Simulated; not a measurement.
**Run report: SiH4SeO, geometry relaxation**

System: SiH4SeO.
Method: RKS PBE0-D4/def2-TZVP.

Figures and captions count atoms from 1; the log counts them from 0 in places.

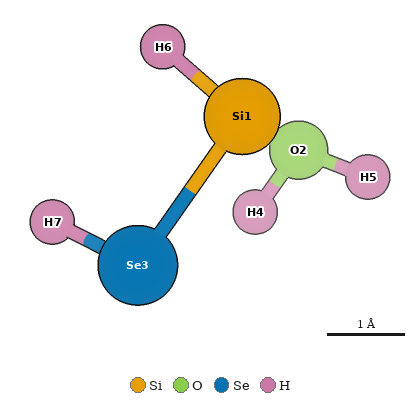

The input geometry (ball-and-stick view, seen at a tilt; atoms are numbered from 1 in the order of the input). Bond lengths as drawn: H–O 0.98 to 1.00 Å, H–Se 1.49 Å, H–Si 1.54 Å and Se–Si 2.39 Å.

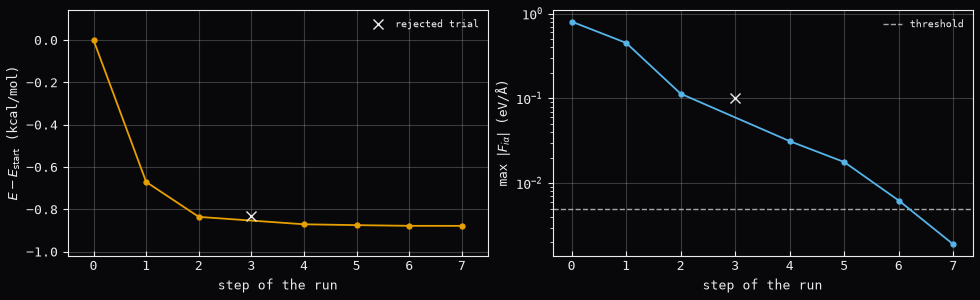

Progress of the relaxation, step by step (the first geometry is step 0 here and step 1 in the log).

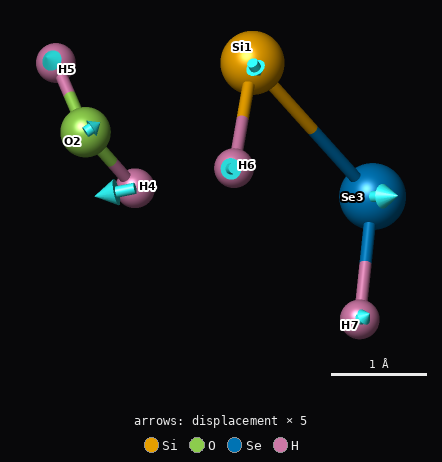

The starting structure with the displacements as teal arrows, magnified 5 times (ball-and-stick view, seen at an oblique angle). The two geometries are laid on each other by the best rigid fit. The atom that moves furthest after the best rigid fit is H4 (0.090 Å). Largest moves by element: H 0.090 Å, Se 0.068 Å, Si 0.044 Å, O 0.038 Å. Among the contacts that change: Si1–Se3 2.394 → 2.353 Å, Si1–H6 1.538 → 1.514 Å, O2–H4 0.996 → 0.973 Å, Se3–H7 1.488 → 1.470 Å. Among the angles that change: H4–O2–H5 104.4° → 106.8°. After 7 geometry steps the energy has fallen by 0.88 kcal/mol. The largest force component goes from 0.81 to 0.0019 eV/Å. The line search rejected the trial step at point 3 (counted from 0) and went back. (Atoms are counted from 1 in the order of the input.)

The input and output of the run follow.

## Input file
```yaml
crystal:
  periodic: [false, false, false]
  atoms:
    - {symbol: Si, position_ang: [0.120459, 0.793646, 1.122862]}
    - {symbol: O, position_ang: [-0.947509, 0.595327, -0.722800]}
    - {symbol: Se, position_ang: [1.804822, -0.612183, 0.165248]}
    - {symbol: H, position_ang: [-0.251228, 0.006959, -1.125228]}
    - {symbol: H, position_ang: [-0.843535, 1.449931, -1.190824]}
    - {symbol: H, position_ang: [-0.696932, -0.393393, 1.658997]}
    - {symbol: H, position_ang: [1.184863, -1.941989, 0.410333]}
basis:
  gaussian: {orbitals: def2-TZVP}
hamiltonian: {xc: pbe0, dispersion: d4}
relax: {f_tol: 0.005, max_steps: 200}
```

Run as:
```bash
dft run in.yaml --threads 2 --pin off --events-out ev --progress --plain --max-ram 4352MiB
```

## What the program printed
```
Functional definition: PBE0
  name "PBE0"
  cite "Adamo & Barone, J. Chem. Phys. 110, 6158 (1999) doi:10.1063/1.478522"
  cite "Perdew, Burke & Ernzerhof, Phys. Rev. Lett. 77, 3865 (1996) doi:10.1103/PhysRevLett.77.3865"
  parent pbe
  parameter a = 0.25
  parameter kappa = 0.804
  parameter beta = 0.06672455060314922
  exchange = (1 - a)*pbe_x(kappa = kappa, mu = beta*pi^2/3) + a*exact_x
  correlation = pbe_c(beta = beta)
1007 factors; their error is unknown
mean field evaluation 1: about -75323.4083 eV, gradient 4.4e1 eV
mean field evaluation 2: about -75318.2762 eV, gradient 7.0e1 eV
mean field evaluation 4: about -75326.6136 eV, gradient 2.3e0 eV
mean field evaluation 8: about -75326.6309 eV, gradient 4.0e-2 eV
mean field evaluation 16: about -75327.0803 eV, gradient 7.1e-5 eV
mean field -75327.08034136 eV, -2768.2191440162 hartree, gradient 2.1e-5 eV, S^2 0.000000; 0 other end points of the search recorded, 0 dependent functions left out
the calculation of the forces begins
reference -75327.08036684 eV, -2768.2191449526 hartree; 30, 30 occupied and 110, 110 virtual orbitals, 1007 factors
relax step   1: F+E_penalty+E_count = -75327.20721146 eV  Δ(F+E_penalty+E_count) = +0.000e0 eV  max|allowed force component| = 8.065e-1 eV/Å  Δτ_max = 0.0000 Å  (27 SCF iters, accepted)
these checks for a lower state are left out or cut short: starts, cluster_reference, orbital_swaps, neighbouring_geometries, increment
1007 factors; their error is unknown
mean field -75327.10946066 eV, -2768.2202141308 hartree, gradient 2.7e-5 eV, S^2 0.000000; 0 other end points of the search recorded, 0 dependent functions left out
the calculation of the forces begins
reference -75327.10948605 eV, -2768.2202150638 hartree; 30, 30 occupied and 110, 110 virtual orbitals, 1007 factors
relax step   2: F+E_penalty+E_count = -75327.23627296 eV  Δ(F+E_penalty+E_count) = -2.906e-2 eV  max|allowed force component| = 4.521e-1 eV/Å  Δτ_max = 0.0431 Å  (30 SCF iters, accepted)
these checks for a lower state are left out or cut short: starts, cluster_reference, orbital_swaps, neighbouring_geometries, increment
1007 factors; their error is unknown
mean field evaluation 32: about -75327.1169 eV, gradient 2.7e-5 eV
mean field -75327.11694146 eV, -2768.2204890450 hartree, gradient 2.7e-5 eV, S^2 0.000000; 0 other end points of the search recorded, 0 dependent functions left out
the calculation of the forces begins
reference -75327.11696682 eV, -2768.2204899767 hartree; 30, 30 occupied and 110, 110 virtual orbitals, 1007 factors
relax step   3: F+E_penalty+E_count = -75327.24342824 eV  Δ(F+E_penalty+E_count) = -7.155e-3 eV  max|allowed force component| = 1.136e-1 eV/Å  Δτ_max = 0.0465 Å  (30 SCF iters, accepted)
these checks for a lower state are left out or cut short: starts, cluster_reference, orbital_swaps, neighbouring_geometries, increment
1007 factors; their error is unknown
mean field -75327.11698595 eV, -2768.2204906800 hartree, gradient 2.7e-5 eV, S^2 0.000000; 0 other end points of the search recorded, 0 dependent functions left out
the calculation of the forces begins
reference -75327.11701140 eV, -2768.2204916151 hartree; 30, 30 occupied and 110, 110 virtual orbitals, 1007 factors
relax step   4: F+E_penalty+E_count = -75327.24321208 eV  Δ(F+E_penalty+E_count) = +2.162e-4 eV  max|allowed force component| = 1.019e-1 eV/Å  Δτ_max = 0.0376 Å  (31 SCF iters, rejected (line search))
these checks for a lower state are left out or cut short: starts, cluster_reference, orbital_swaps, neighbouring_geometries, increment
1007 factors; their error is unknown
mean field -75327.11852412 eV, -2768.2205472068 hartree, gradient 2.6e-5 eV, S^2 0.000000; 0 other end points of the search recorded, 0 dependent functions left out
the calculation of the forces begins
reference -75327.11854951 eV, -2768.2205481396 hartree; 30, 30 occupied and 110, 110 virtual orbitals, 1007 factors
relax step   5: F+E_penalty+E_count = -75327.24494492 eV  Δ(F+E_penalty+E_count) = -1.517e-3 eV  max|allowed force component| = 3.132e-2 eV/Å  Δτ_max = 0.0169 Å  (31 SCF iters, accepted)
these checks for a lower state are left out or cut short: starts, cluster_reference, orbital_swaps, neighbouring_geometries, increment
1007 factors; their error is unknown
mean field -75327.11880488 eV, -2768.2205575246 hartree, gradient 2.6e-5 eV, S^2 0.000000; 0 other end points of the search recorded, 0 dependent functions left out
the calculation of the forces begins
reference -75327.11883025 eV, -2768.2205584568 hartree; 30, 30 occupied and 110, 110 virtual orbitals, 1007 factors
relax step   6: F+E_penalty+E_count = -75327.24512069 eV  Δ(F+E_penalty+E_count) = -1.758e-4 eV  max|allowed force component| = 1.775e-2 eV/Å  Δτ_max = 0.0125 Å  (32 SCF iters, accepted)
these checks for a lower state are left out or cut short: starts, cluster_reference, orbital_swaps, neighbouring_geometries, increment
1007 factors; their error is unknown
mean field -75327.11889668 eV, -2768.2205608980 hartree, gradient 2.6e-5 eV, S^2 0.000000; 0 other end points of the search recorded, 0 dependent functions left out
the calculation of the forces begins
reference -75327.11892207 eV, -2768.2205618310 hartree; 30, 30 occupied and 110, 110 virtual orbitals, 1007 factors
relax step   7: F+E_penalty+E_count = -75327.24526219 eV  Δ(F+E_penalty+E_count) = -1.415e-4 eV  max|allowed force component| = 6.235e-3 eV/Å  Δτ_max = 0.0101 Å  (31 SCF iters, accepted)
these checks for a lower state are left out or cut short: starts, cluster_reference, orbital_swaps, neighbouring_geometries, increment
1007 factors; their error is unknown
mean field evaluation 64: about -75327.1189 eV, gradient 1.3e-4 eV
mean field -75327.11888542 eV, -2768.2205604842 hartree, gradient 2.6e-5 eV, S^2 0.000000; 0 other end points of the search recorded, 0 dependent functions left out
the calculation of the forces begins
reference -75327.11891081 eV, -2768.2205614171 hartree; 30, 30 occupied and 110, 110 virtual orbitals, 1007 factors
relax step   8: F+E_penalty+E_count = -75327.24527040 eV  Δ(F+E_penalty+E_count) = -8.212e-6 eV  max|allowed force component| = 1.896e-3 eV/Å  Δτ_max = 0.0028 Å  (33 SCF iters, accepted)
1007 factors; their error is unknown
mean field -75327.11888542 eV, -2768.2205604842 hartree, gradient 2.6e-5 eV, S^2 0.000000; 1 other end points of the search recorded, 0 dependent functions left out
the calculation of the forces begins
reference -75327.11891081 eV, -2768.2205614171 hartree; 30, 30 occupied and 110, 110 virtual orbitals, 1007 factors
Total energy: -75327.24529578 eV, -2768.2252059793 hartree
Atom 0 at     0.148086     0.769738     1.097991 Å, force    -0.000399    -0.000061    -0.000884 eV/Å
Atom 1 at    -0.916329     0.609636    -0.706997 Å, force     0.000152     0.000807     0.001896 eV/Å
Atom 2 at     1.829391    -0.627930     0.226984 Å, force    -0.000307     0.001541    -0.000409 eV/Å
Atom 3 at    -0.317180     0.010583    -1.186329 Å, force     0.000460     0.000103    -0.000998 eV/Å
Atom 4 at    -0.882159     1.459660    -1.161485 Å, force     0.000814    -0.001313    -0.000129 eV/Å
Atom 5 at    -0.685708    -0.386446     1.608972 Å, force    -0.000288    -0.000113     0.000637 eV/Å
Atom 6 at     1.194839    -1.936942     0.439453 Å, force    -0.000433    -0.000964    -0.000114 eV/Å
Dipole moment:    -0.361845     0.093761    -0.585955 e Å
```

## Trajectory as extended XYZ (Å, eV, eV/Å), 8 frames, from step=1 to step=8
```
7
Properties=species:S:1:pos:R:3:forces:R:3 step=1 energy=-75327.20721
Si    0.1205    0.7936    1.1229   -0.0530  -0.4372  -0.1263
O    -0.9475    0.5953   -0.7228    0.8065   0.2268  -0.5491
Se    1.8048   -0.6122    0.1652   -0.3109  -0.1705   0.1941
H    -0.2512    0.0070   -1.1252   -0.5822   0.3670   0.3178
H    -0.8435    1.4499   -1.1908   -0.1697  -0.5762   0.3635
H    -0.6969   -0.3934    1.6590    0.1712   0.2526  -0.1445
H     1.1849   -1.9420    0.4103    0.1382   0.3375  -0.0554
7
Properties=species:S:1:pos:R:3:forces:R:3 step=2 energy=-75327.23627
Si    0.1386    0.7780    1.1103   -0.0636  -0.1302  -0.0557
O    -0.9402    0.6011   -0.7155    0.4521   0.0090  -0.2649
Se    1.8100   -0.6194    0.1916   -0.0487  -0.0228   0.0505
H    -0.2764    0.0142   -1.1460   -0.3153   0.1539   0.1763
H    -0.8599    1.4502   -1.1765   -0.0983  -0.1546   0.1377
H    -0.6799   -0.3982    1.6197    0.0414   0.0897  -0.0220
H     1.1786   -1.9275    0.4351    0.0324   0.0549  -0.0218
7
Properties=species:S:1:pos:R:3:forces:R:3 step=3 energy=-75327.24343
Si    0.1438    0.7639    1.1055    0.0077   0.0801  -0.0338
O    -0.9307    0.6125   -0.7122    0.1136  -0.0698  -0.0031
Se    1.8250   -0.6221    0.2110   -0.0141   0.0321   0.0176
H    -0.3168    0.0071   -1.1678   -0.0551  -0.0110   0.0224
H    -0.8580    1.4564   -1.1725   -0.0349   0.0607   0.0148
H    -0.6893   -0.3900    1.6174   -0.0068  -0.0421  -0.0136
H     1.1970   -1.9294    0.4372   -0.0104  -0.0501  -0.0044
7
Properties=species:S:1:pos:R:3:forces:R:3 step=4 energy=-75327.24321 accepted=F
Si    0.1448    0.7724    1.1025   -0.0123  -0.0418  -0.0294
O    -0.9292    0.6168   -0.7118    0.0441  -0.0130   0.0222
Se    1.8204   -0.6282    0.2321    0.0972   0.1019  -0.0371
H    -0.3340    0.0072   -1.1823   -0.0039  -0.0258   0.0119
H    -0.8634    1.4632   -1.1685   -0.0231   0.0387  -0.0027
H    -0.6925   -0.3794    1.6160   -0.0146  -0.0031   0.0005
H     1.2249   -1.9536    0.4306   -0.0874  -0.0568   0.0347
7
Properties=species:S:1:pos:R:3:forces:R:3 step=5 energy=-75327.24494
Si    0.1483    0.7683    1.1025   -0.0212   0.0209  -0.0234
O    -0.9235    0.6124   -0.7078    0.0305   0.0112   0.0021
Se    1.8264   -0.6238    0.2240    0.0313   0.0015  -0.0047
H    -0.3274    0.0056   -1.1809   -0.0026  -0.0198   0.0064
H    -0.8666    1.4597   -1.1649   -0.0189   0.0164   0.0055
H    -0.6875   -0.3878    1.6065   -0.0064  -0.0164   0.0131
H     1.2013   -1.9361    0.4393   -0.0128  -0.0137   0.0010
7
Properties=species:S:1:pos:R:3:forces:R:3 step=6 energy=-75327.24512
Si    0.1471    0.7698    1.0973    0.0107   0.0049   0.0168
O    -0.9174    0.6129   -0.7064   -0.0056  -0.0177   0.0082
Se    1.8329   -0.6268    0.2342   -0.0100   0.0063  -0.0127
H    -0.3257    0.0064   -1.1847    0.0077  -0.0048  -0.0102
H    -0.8774    1.4601   -1.1654    0.0042   0.0087   0.0014
H    -0.6850   -0.3869    1.6105   -0.0065   0.0025  -0.0102
H     1.1965   -1.9372    0.4330   -0.0005   0.0001   0.0066
7
Properties=species:S:1:pos:R:3:forces:R:3 step=7 energy=-75327.24526
Si    0.1483    0.7691    1.0978    0.0027   0.0013  -0.0036
O    -0.9164    0.6099   -0.7077   -0.0020  -0.0002   0.0062
Se    1.8298   -0.6287    0.2271   -0.0029   0.0035   0.0011
H    -0.3181    0.0116   -1.1888    0.0031  -0.0019  -0.0006
H    -0.8831    1.4606   -1.1607    0.0011   0.0008  -0.0019
H    -0.6856   -0.3866    1.6093   -0.0010  -0.0022  -0.0002
H     1.1960   -1.9377    0.4415   -0.0009  -0.0013  -0.0010
7
Properties=species:S:1:pos:R:3:forces:R:3 step=8 energy=-75327.24527
Si    0.1481    0.7697    1.0980   -0.0004  -0.0001  -0.0009
O    -0.9163    0.6096   -0.7070    0.0002   0.0008   0.0019
Se    1.8294   -0.6279    0.2270   -0.0003   0.0015  -0.0004
H    -0.3172    0.0106   -1.1863    0.0005   0.0001  -0.0010
H    -0.8822    1.4597   -1.1615    0.0008  -0.0013  -0.0001
H    -0.6857   -0.3864    1.6090   -0.0003  -0.0001   0.0006
H     1.1948   -1.9369    0.4395   -0.0004  -0.0010  -0.0001
```

## Key numbers

```tsv
quantity	value
outcome	converged
total energy	−75327.2453 eV
mean-field energy	−75327.1189 eV
dispersion energy	−0.1264 eV
SCF solution under orbital rotations	stable
largest force (length of the vector) at the end	0.002 eV/Å
dipole moment	3.34 D
hardware	2 threads of Arm Neoverse V2, 95 GiB of memory available, shared host
wall time	29 s (CPU time 55 s)
peak memory	0.31 GiB
```
